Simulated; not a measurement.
# Y_Al in Al2O3 (R-3c), charge 0

Wanted: the geometry of Y_Al at charge 0 in Al2O3 (R-3c), and the states that it brings. We take a cell of 80 host atoms with 1 Al taken out and 1 Y put in.

Method: plane-wave PAW DFT, PBEsol; relaxation and single points of a defect supercell.

**1. The starting structure**

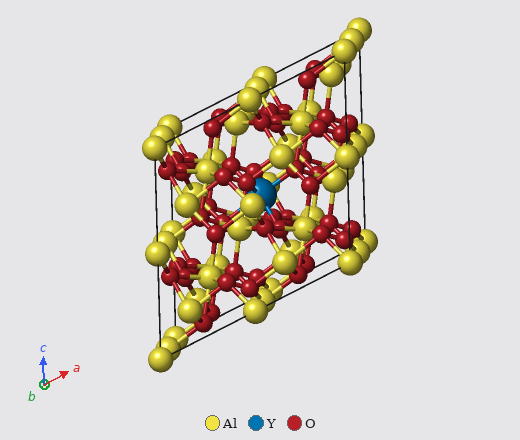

Start, viewed slightly off an axis; aluminium yellow, yttrium blue, oxygen red. Bonds to atoms that aren't drawn are left out. Some periodic images of atoms are drawn too.

The cell holds 80 atoms: 31 Al, 1 Y and 48 O. Cell: a = 10.278 Å, b = 10.278 Å, c = 10.278 Å, α = 55.3°, β = 55.3°, γ = 55.3°. It derives from Al2O3 (space group R-3c). Nearest the centre at fractional (0.426, 0.426, 0.426): Y2 at 0.00 Å, O49 at 1.86 Å, O20 at 1.86 Å, O26 at 1.86 Å, O47 at 1.97 Å, O25 at 1.97 Å, O18 at 1.97 Å, Al1 at 2.66 Å.

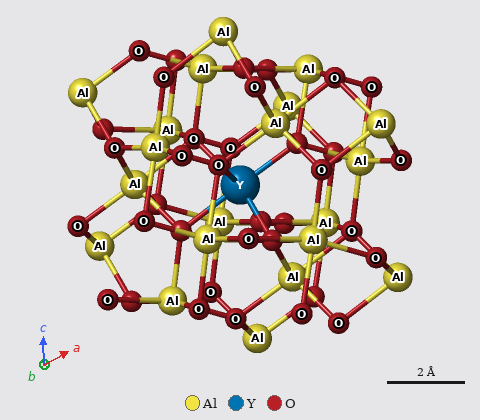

The atoms within 5 Å of the centre.

Known beforehand: the electronic dielectric constant, (3.29, 3.29, 3.26), and the static one, (9.66, 9.66, 11.75), from a response run on this crystal (DFPT, PBEsol) at that run's own cell.

The cell's shortest repeat is 9.5 Å.

**2. Relaxation, PBEsol**

Random displacements of about 0.05 Å break the site symmetry at the start, so that the relaxation can reach a distorted minimum if there is one. Forces are taken at one point at (¼, ¼, ¼).

Input file q0.relax/input.yaml:

```yaml
crystal:
  lattice:
    - [4.77330533, 2.75586912, 8.67524507]
    - [-4.77330533, 2.75586912, 8.67524507]
    - [0.0, -5.51173823, 8.67524507]
  atoms:
    - { symbol: Al, position: [0.3239766, 0.3239766, 0.3239766] }
    - { symbol: "Y", position: [0.4260234, 0.4260234, 0.4260234] }
    - { symbol: Al, position: [0.0739766, 0.0739766, 0.0739766] }
    - { symbol: Al, position: [0.1760234, 0.1760234, 0.1760234] }
    - { symbol: O, position: [0.22208415, 0.02791585, 0.375] }
    - { symbol: O, position: [0.47208415, 0.125, 0.27791585] }
    - { symbol: O, position: [0.02791585, 0.375, 0.22208415] }
    - { symbol: O, position: [0.375, 0.22208415, 0.02791585] }
    - { symbol: O, position: [0.125, 0.27791585, 0.47208415] }
    - { symbol: O, position: [0.27791585, 0.47208415, 0.125] }
    - { symbol: Al, position: [0.3239766, 0.3239766, 0.8239766] }
    - { symbol: Al, position: [0.4260234, 0.4260234, 0.9260234] }
    - { symbol: Al, position: [0.0739766, 0.0739766, 0.5739766] }
    - { symbol: Al, position: [0.1760234, 0.1760234, 0.6760234] }
    - { symbol: O, position: [0.22208415, 0.02791585, 0.875] }
    - { symbol: O, position: [0.47208415, 0.125, 0.77791585] }
    - { symbol: O, position: [0.02791585, 0.375, 0.72208415] }
    - { symbol: O, position: [0.375, 0.22208415, 0.52791585] }
    - { symbol: O, position: [0.125, 0.27791585, 0.97208415] }
    - { symbol: O, position: [0.27791585, 0.47208415, 0.625] }
    - { symbol: Al, position: [0.3239766, 0.8239766, 0.3239766] }
    - { symbol: Al, position: [0.4260234, 0.9260234, 0.4260234] }
    - { symbol: Al, position: [0.0739766, 0.5739766, 0.0739766] }
    - { symbol: Al, position: [0.1760234, 0.6760234, 0.1760234] }
    - { symbol: O, position: [0.22208415, 0.52791585, 0.375] }
    - { symbol: O, position: [0.47208415, 0.625, 0.27791585] }
    - { symbol: O, position: [0.02791585, 0.875, 0.22208415] }
    - { symbol: O, position: [0.375, 0.72208415, 0.02791585] }
    - { symbol: O, position: [0.125, 0.77791585, 0.47208415] }
    - { symbol: O, position: [0.27791585, 0.97208415, 0.125] }
    - { symbol: Al, position: [0.3239766, 0.8239766, 0.8239766] }
    - { symbol: Al, position: [0.4260234, 0.9260234, 0.9260234] }
    - { symbol: Al, position: [0.0739766, 0.5739766, 0.5739766] }
    - { symbol: Al, position: [0.1760234, 0.6760234, 0.6760234] }
    - { symbol: O, position: [0.22208415, 0.52791585, 0.875] }
    - { symbol: O, position: [0.47208415, 0.625, 0.77791585] }
    - { symbol: O, position: [0.02791585, 0.875, 0.72208415] }
    - { symbol: O, position: [0.375, 0.72208415, 0.52791585] }
    - { symbol: O, position: [0.125, 0.77791585, 0.97208415] }
    - { symbol: O, position: [0.27791585, 0.97208415, 0.625] }
    - { symbol: Al, position: [0.8239766, 0.3239766, 0.3239766] }
    - { symbol: Al, position: [0.9260234, 0.4260234, 0.4260234] }
    - { symbol: Al, position: [0.5739766, 0.0739766, 0.0739766] }
    - { symbol: Al, position: [0.6760234, 0.1760234, 0.1760234] }
    - { symbol: O, position: [0.72208415, 0.02791585, 0.375] }
    - { symbol: O, position: [0.97208415, 0.125, 0.27791585] }
    - { symbol: O, position: [0.52791585, 0.375, 0.22208415] }
    - { symbol: O, position: [0.875, 0.22208415, 0.02791585] }
    - { symbol: O, position: [0.625, 0.27791585, 0.47208415] }
    - { symbol: O, position: [0.77791585, 0.47208415, 0.125] }
    - { symbol: Al, position: [0.8239766, 0.3239766, 0.8239766] }
    - { symbol: Al, position: [0.9260234, 0.4260234, 0.9260234] }
    - { symbol: Al, position: [0.5739766, 0.0739766, 0.5739766] }
    - { symbol: Al, position: [0.6760234, 0.1760234, 0.6760234] }
    - { symbol: O, position: [0.72208415, 0.02791585, 0.875] }
    - { symbol: O, position: [0.97208415, 0.125, 0.77791585] }
    - { symbol: O, position: [0.52791585, 0.375, 0.72208415] }
    - { symbol: O, position: [0.875, 0.22208415, 0.52791585] }
    - { symbol: O, position: [0.625, 0.27791585, 0.97208415] }
    - { symbol: O, position: [0.77791585, 0.47208415, 0.625] }
    - { symbol: Al, position: [0.8239766, 0.8239766, 0.3239766] }
    - { symbol: Al, position: [0.9260234, 0.9260234, 0.4260234] }
    - { symbol: Al, position: [0.5739766, 0.5739766, 0.0739766] }
    - { symbol: Al, position: [0.6760234, 0.6760234, 0.1760234] }
    - { symbol: O, position: [0.72208415, 0.52791585, 0.375] }
    - { symbol: O, position: [0.97208415, 0.625, 0.27791585] }
    - { symbol: O, position: [0.52791585, 0.875, 0.22208415] }
    - { symbol: O, position: [0.875, 0.72208415, 0.02791585] }
    - { symbol: O, position: [0.625, 0.77791585, 0.47208415] }
    - { symbol: O, position: [0.77791585, 0.97208415, 0.125] }
    - { symbol: Al, position: [0.8239766, 0.8239766, 0.8239766] }
    - { symbol: Al, position: [0.9260234, 0.9260234, 0.9260234] }
    - { symbol: Al, position: [0.5739766, 0.5739766, 0.5739766] }
    - { symbol: Al, position: [0.6760234, 0.6760234, 0.6760234] }
    - { symbol: O, position: [0.72208415, 0.52791585, 0.875] }
    - { symbol: O, position: [0.97208415, 0.625, 0.77791585] }
    - { symbol: O, position: [0.52791585, 0.875, 0.72208415] }
    - { symbol: O, position: [0.875, 0.72208415, 0.52791585] }
    - { symbol: O, position: [0.625, 0.77791585, 0.97208415] }
    - { symbol: O, position: [0.77791585, 0.97208415, 0.625] }
  host:
    repeats: [2, 2, 2]
    atoms:
      - { symbol: Al, position: [0.6479532, 0.6479532, 0.6479532] }
      - { symbol: Al, position: [0.8520468, 0.8520468, 0.8520468] }
      # ... 8 more atoms of the perfect host
basis:
  ecutwfc: 420
  xc_grid: 2
hamiltonian:
  xc: pbesol
  pseudopotentials: { kind: paw, paw: { folder: soft_1 }, xc_functional: pbe }
kpoints:
  mp_grid: { grid: [1, 1, 1], shift: [0.25, 0.25, 0.25] }
scf:
  occupations: { method: fixed }
  max_iter: 60
output:
  forces: true
  charged_corrections:
    epsilon: [3.29, 3.29, 3.26]
    static_epsilon: [9.66, 9.66, 11.75]
    defect_position: [0.426023, 0.426023, 0.426023]
relax:
  f_tol: 0.02
  max_steps: 80
  random_displacement: { amplitude: 0.05, seed: 468 }
checkpoint:
  write: "../q0.relax.run"
  compress: false
  write_wavefunctions: true
  write_every: 100000
```

On the command line:

```console
dft run input.yaml --threads 4 --pin off --max-ram 7536MiB --backend cpu --events-out ev --progress --plain --runs-dir out
```

Numbers of over 12 decimals in the logs are rounded to 6 here.

What it wrote:

```text
[... repeated set-up lines and file paths are left out, and long positions are rounded to six places ...]
Engine: dft, x86_64-unknown-linux-gnu
Pseudopotentials: kind: paw
Pseudopotential: Al, paw, valence charge 3, recommended cutoff 420 eV (normal), soft_1/Al.paw
Pseudopotential: Y, paw, valence charge 11, recommended cutoff 420 eV (normal), soft_1/Y.paw
Pseudopotential: O, paw, valence charge 6, recommended cutoff 420 eV (normal), soft_1/O.paw
Functional definition: PBEsol
  exchange = pbesol_x
  correlation = pbesol_c
Crystal: 80 atoms, lattice volume = 684.717 Å³
Basis set: ecut = 420 eV, 13355 PW (Γ), exchange–correlation on 144×144×144 points (8 copies of the dense FFT grid, shifted against one another)
Bands: 276, of which v1, the nominal top of the filled ones, is band 196 counted from 1 (195 counted from 0)
Symmetry: 1 space group operations
k-points: 1
Non-local potential: Al, projectors of the file, l = 0: 2, l = 1: 2, l = 2: 1
Non-local potential: Y, projectors of the file, l = 0: 3, l = 1: 2, l = 2: 2, l = 3: 1
Non-local potential: O, projectors of the file, l = 0: 2, l = 1: 2, l = 2: 1
PAW form: soft (Blöchl's): semilocal exchange-correlation on the pseudo side does not see the compensation charge
PAW frozen core: Al, regenerated for the run's functional, and the local potential with it (the file was generated under x = pbe(κ = 0.804, μ = 0.219515), c = pbe(β = 0.066725))
PAW frozen core: Y, regenerated for the run's functional, and the local potential with it (the file was generated under x = pbe(κ = 0.804, μ = 0.219515), c = pbe(β = 0.066725))
PAW frozen core: O, regenerated for the run's functional, and the local potential with it (the file was generated under x = pbe(κ = 0.804, μ = 0.219515), c = pbe(β = 0.066725))
PAW one-centre angular grid: Al, 110 points (default); XC on 64 Gauss nodes
PAW one-centre angular grid: Y, 590 points (default); XC on 64 Gauss nodes
PAW one-centre angular grid: O, 110 points (default); XC on 64 Gauss nodes
Initial density: superposition of atomic densities (chi_scale 0.1, normalization cell, long waves kept (reshape's long-wave potential 0.27 eV rms))
Initial wavefunctions: pseudopotential atomic-orbital guess
Functional: x = pbesol(κ = 0.804, μ = 0.123457), c = pbesol(β = 0.046)
SCF iter   1: F=—  HF=-47126.974682 eV  |F-HF|=—  |Δ(HF+E_count)|=         —  Δρ=1.19e-1  dr2=1.10e2  ethr=3.10e-3  ⟨swp⟩=5.0  Hψ=840  notcnv=0  defer=77
preconditioner: auto → Resta (q_TF=auto, 2.486 Å⁻¹)  ε∞=3.3  [insulator: Δε(μ)=4.738 eV  Ē_g=18.293 eV  n_scr=174 (ndim 8)  ℏωp=28.0 eV  f_vac=0.000  ε∞_Penn≈3.3]
SCF iter   2: F=—  HF=-47096.322459 eV  |F-HF|=—  |Δ(HF+E_count)|=    3.07e1  Δρ=4.25e-2  dr2=1.15e1  ethr=3.10e-3  ⟨swp⟩=4.0  Hψ=492  notcnv=0  defer=76
SCF iter   3: F=—  HF=-47093.229670 eV  |F-HF|=—  |Δ(HF+E_count)|=    3.09e0  Δρ=1.89e-2  dr2=1.84e0  ethr=2.94e-3  ⟨swp⟩=2.0  Hψ=436  notcnv=0  defer=78
SCF iter   4: F=—  HF=-47092.839141 eV  |F-HF|=—  |Δ(HF+E_count)|=   3.91e-1  Δρ=3.34e-3  dr2=5.42e-2  ethr=4.69e-4  ⟨swp⟩=3.0  Hψ=401  notcnv=0  defer=78
SCF iter   5: F=—  HF=-47092.846072 eV  |F-HF|=—  |Δ(HF+E_count)|=   6.93e-3  Δρ=1.53e-3  dr2=1.07e-2  ethr=1.38e-5  ⟨swp⟩=3.0  Hψ=437  notcnv=0  defer=78
SCF iter   6: F=—  HF=-47092.844396 eV  |F-HF|=—  |Δ(HF+E_count)|=   1.68e-3  Δρ=3.62e-4  dr2=6.61e-4  ethr=2.74e-6  ⟨swp⟩=2.0  Hψ=398  notcnv=0  defer=78
SCF iter   7: F=—  HF=-47092.845183 eV  |F-HF|=—  |Δ(HF+E_count)|=   7.87e-4  Δρ=8.28e-5  dr2=4.31e-5  ethr=1.69e-7  ⟨swp⟩=2.0  Hψ=472  notcnv=0  defer=78
SCF iter   8: F=—  HF=-47092.845194 eV  |F-HF|=—  |Δ(HF+E_count)|=   1.14e-5  Δρ=5.28e-5  dr2=1.39e-5  ethr=2.55e-9  ⟨swp⟩=4.0  Hψ=815  notcnv=0
SCF iter   9: F=-47092.845192 eV  HF=-47092.845192 eV  |F-HF|=3.53e-8  |Δ(HF+E_count)|=   2.41e-6  Δρ=8.01e-6  dr2=2.96e-7  ethr=2.55e-9  ⟨swp⟩=4.0  Hψ=698  notcnv=0
SCF 1 converged in 9 iterations: F = -47092.845192 eV  dr2 = 2.96e-7
  greatest PAW one-centre occupation: 0.995 electrons in one spin orbital (limit 2), on the Y atom at site 1 (counted from 0), in its partial waves of l = 0
relax step   1: F+E_penalty+E_count = -47092.84519193 eV  Δ(F+E_penalty+E_count) = +0.000e0 eV  max|allowed force component| = 9.039e0 eV/Å  Δτ_max = 0.0000 Å  (9 SCF iters, dr2 threshold 1.00e-5 eV, accepted)
[... the SCF cycles and remarks between the steps are left out from here to the last step ...]
relax step   2: F+E_penalty+E_count = -47098.90221370 eV  Δ(F+E_penalty+E_count) = -6.057e0 eV  max|allowed force component| = 2.270e0 eV/Å  Δτ_max = 0.1956 Å  (6 SCF iters, dr2 threshold 1.00e-4 eV, accepted)
relax step   3: F+E_penalty+E_count = -47100.18385815 eV  Δ(F+E_penalty+E_count) = -1.282e0 eV  max|allowed force component| = 9.927e-1 eV/Å  Δτ_max = 0.2000 Å  (6 SCF iters, dr2 threshold 1.00e-4 eV, accepted)
relax step   4: F+E_penalty+E_count = -47100.47493770 eV  Δ(F+E_penalty+E_count) = -2.911e-1 eV  max|allowed force component| = 1.339e-1 eV/Å  Δτ_max = 0.0720 Å  (5 SCF iters, dr2 threshold 6.21e-5 eV, accepted)
relax step   5: F+E_penalty+E_count = -47100.48127085 eV  Δ(F+E_penalty+E_count) = -6.333e-3 eV  max|allowed force component| = 3.565e-2 eV/Å  Δτ_max = 0.0101 Å  (5 SCF iters, dr2 threshold 1.12e-6 eV, accepted)
SCF iter   1: F=—  HF=-47100.481078 eV  |F-HF|=—  |Δ(HF+E_count)|=         —  Δρ=1.46e-4  dr2=1.52e-4  ethr=2.70e-7  ⟨swp⟩=4.0  Hψ=541  notcnv=0  defer=77
SCF iter   2: F=—  HF=-47100.481033 eV  |F-HF|=—  |Δ(HF+E_count)|=   4.48e-5  Δρ=7.21e-5  dr2=3.71e-5  ethr=3.88e-8  ⟨swp⟩=2.0  Hψ=335  notcnv=0  defer=75
SCF iter   3: F=—  HF=-47100.481506 eV  |F-HF|=—  |Δ(HF+E_count)|=   4.72e-4  Δρ=2.35e-5  dr2=3.16e-6  ethr=9.48e-9  ⟨swp⟩=2.0  Hψ=397  notcnv=0  defer=75
SCF iter   4: F=—  HF=-47100.481505 eV  |F-HF|=—  |Δ(HF+E_count)|=   7.38e-7  Δρ=7.59e-6  dr2=3.37e-7  ethr=8.07e-10  ⟨swp⟩=2.0  Hψ=394  notcnv=0  defer=75
SCF iter   5: F=-47100.481505 eV  HF=-47100.481505 eV  |F-HF|=7.05e-9  |Δ(HF+E_count)|=   6.68e-8  Δρ=1.71e-6  dr2=1.75e-8  ethr=2.55e-11  ⟨swp⟩=4.0  Hψ=781  notcnv=0
SCF 6 converged in 5 iterations: F = -47100.481505 eV  dr2 = 1.75e-8
relax step   6: F+E_penalty+E_count = -47100.48150486 eV  Δ(F+E_penalty+E_count) = -2.340e-4 eV  max|allowed force component| = 1.248e-3 eV/Å  Δτ_max = 0.0029 Å  (5 SCF iters, accepted)
NSCF: frozen V_eff on 1 k-points
the band table was solved once a step of the walk had ended and its energy, with any forces and stress, was formed, with the checks that follow a solve (1432 applications of the Hamiltonian). They found nothing against the state; [...]
SCF converged after 5 iterations
Free energy (F): -47100.481505 eV
Harris-Foulkes:  -47100.481505 eV  (|F-HF|=7.05e-9)
Internal energy: -47100.481505 eV  (E = F + TS)
E sigma→0 (E₀):  -47100.481505 eV
Fermi energy:    8.011987 eV
--- Per-component energies (eV) ---
  E_band       = 448.591426
  E_kinetic    = 9410.016739
  E_local      = -16129.423273  (includes V_loc(G=0)·N_el)
  E_nonlocal   = 2850.197928
  E_hartree    = 6092.067976
  E_xc         = -4827.768542
  E_vxc        = -5600.251359  (∫ρ·V_xc dr)
  E_paw        = -24489.824150  (= ΣΔE_a)
  E_vpaw       = -2266.127012  (= ΣTr[D̂ρ^β])
  E_aug_tail   = 0.038114  (compensation charges beyond the density's cutoff)
  E_ewald      = -20008.222200
  E_core_change = 2.435904  (= ΣΔE_core)
  E_smearing   = -0.000000  (= −TS)
  E_closure    = -0.000000  (closes the sum)
  Σ components = -47100.481505   (vs F -47100.481505, Δ=0.00e0)
--- Forces (eV/Å), atoms counted from 1 ---
  atom   1  Al     0.00006202    -0.00010291     0.00003240
  atom   2  Y     -0.00029543     0.00023692    -0.00117361
  [... 15 atoms left out ...]
  atom  18  O      0.00084015    -0.00065067    -0.00045530
  [... 1 atom left out ...]
  atom  20  O      0.00007852    -0.00041193    -0.00029298
  [... 4 atoms left out ...]
  atom  25  O     -0.00070847    -0.00016008    -0.00047772
  atom  26  O     -0.00000371     0.00044992    -0.00042485
  [... 20 atoms left out ...]
  atom  47  O     -0.00007208     0.00124805    -0.00079432
  [... 1 atom left out ...]
  atom  49  O      0.00005769    -0.00044026    -0.00056428
  [... 3 atoms left out ...]
  atom  53  Al     0.00092140    -0.00009960    -0.00017765
  [... 9 atoms left out ...]
  atom  63  Al    -0.00017400     0.00033476     0.00001090
  [... 17 atoms left out ...]
  max |Σ_I F_I| component: 1.56e-5 eV/Å
--- Band table (eV) ---
  k-point 0: bands = ["-30.7155", "-12.2306", "-12.2302", "-11.6989", [... 268 left out ...] "20.6364", "20.7595", "20.7830", "20.9240"]
--- Relaxed structure (6 steps of the walk, 6 accepted, 0 SCFs on fresh bases) ---
  F+E_penalty+E_count = -47100.48150486 eV   max|allowed force component| = 1.248e-3 eV/Å
  atoms:
    - { symbol: Al, position: [0.325684, 0.325880, 0.325892] }
    - { symbol: Y, position: [0.438081, 0.438266, 0.438295] }
    [... 15 atoms left out ...]
    - { symbol: O, position: [0.378786, 0.209856, 0.529579] }
    [... 1 atom left out ...]
    - { symbol: O, position: [0.245595, 0.471998, 0.660195] }
    [... 4 atoms left out ...]
    - { symbol: O, position: [0.209660, 0.529567, 0.378997] }
    - { symbol: O, position: [0.471800, 0.660174, 0.245815] }
    [... 20 atoms left out ...]
    - { symbol: O, position: [0.529374, 0.378979, 0.209875] }
    [... 1 atom left out ...]
    - { symbol: O, position: [0.659994, 0.245796, 0.472001] }
    [... 3 atoms left out ...]
    - { symbol: Al, position: [0.578931, 0.064870, 0.574488] }
    [... 9 atoms left out ...]
    - { symbol: Al, position: [0.574277, 0.579128, 0.064884] }
    [... 17 atoms left out ...]
```

Elapsed: 2.7 min, on 4 threads of AMD EPYC 7571, shared host; peak memory 1.5 GiB.

The steps of the relaxation:

| step | energy less that of the first step (eV) | largest force component (eV/Å) |
| --- | --- | --- |
| 1 | 0.0000 | 9.0385 |
| 2 | -6.0570 | 2.2697 |
| 3 | -7.3387 | 0.9927 |
| 4 | -7.6297 | 0.1339 |
| 5 | -7.6361 | 0.0357 |
| 6 | -7.6363 | 0.0012 |

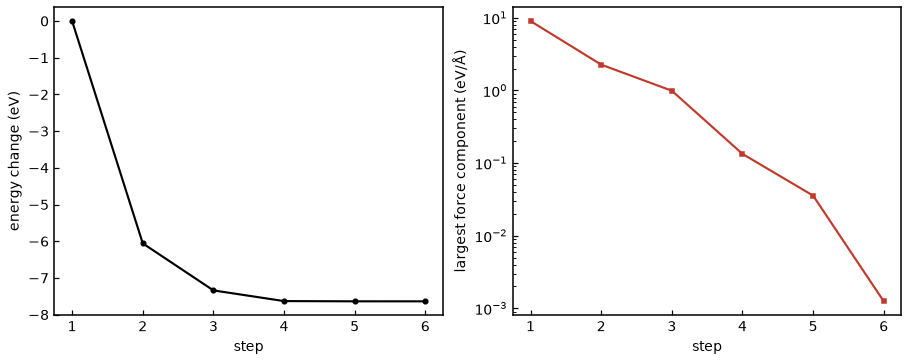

Energy and largest force along the relaxation.

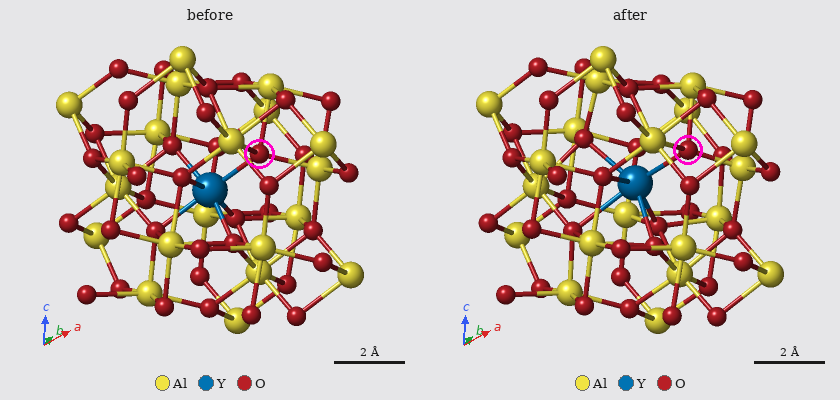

Before and after: the atoms that start within 5 Å of the centre. O49, which moves most, is ringed if it is among them.

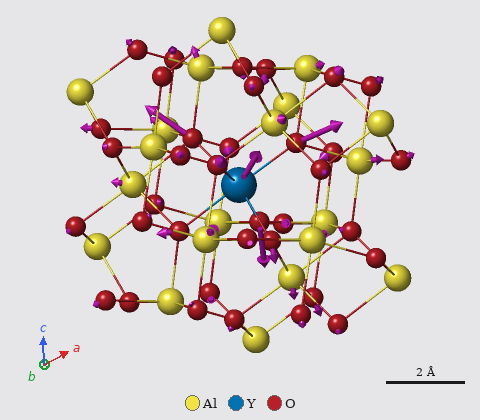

Displacements in the relaxation from the typed sites near the centre, exaggerated; the longest in the cell stands for 0.32 Å.

The atoms that moved most (Å, from the sites as typed, ahead of the random displacement):

| atom | dx | dy | dz | length |
| --- | --- | --- | --- | --- |
| O49 | 0.321 | 0.009 | 0.026 | 0.322 |
| O20 | -0.153 | -0.283 | 0.026 | 0.322 |
| O26 | -0.168 | 0.274 | 0.026 | 0.322 |
| Y2 | 0.000 | 0.000 | 0.319 | 0.319 |
| O18 | 0.077 | -0.032 | -0.057 | 0.101 |
| O25 | -0.066 | -0.051 | -0.057 | 0.101 |
| O47 | -0.011 | 0.083 | -0.057 | 0.101 |
| Al41 | 0.067 | 0.042 | 0.030 | 0.084 |

The largest force component ends at 0.0012 eV/Å, within the tolerance of 0.02 eV/Å. The energy fell by 7.64 eV, counted from the randomly displaced start.

Neighbours of Y2 at the end:

| atom | distance (Å) |
| --- | --- |
| O49 | 2.055 |
| O20 | 2.055 |
| O26 | 2.055 |
| O18 | 2.288 |
| O47 | 2.288 |
| O25 | 2.288 |
| Al1 | 2.925 |
| Al53 | 2.943 |
| Al33 | 2.943 |
| Al63 | 2.943 |

(Continued in part 2 of 2.)

[Logs are printed without paths, hosts, clocks, repeated set-up lines and the standing remarks that a program may print on its own settings, such as how far it seeks lower states.]

[Hosts, paths, dates, database ids (printed as entryN), source tags and the programs' standing remarks are cut or masked in the printed files.]

[A defect's name tells the site on which it was built; relaxed atoms can leave that site.]

[For some hosts the program warned that the k-mesh of the response run may be too coarse for force constants and the static dielectric constant; such warnings are not shown here.]
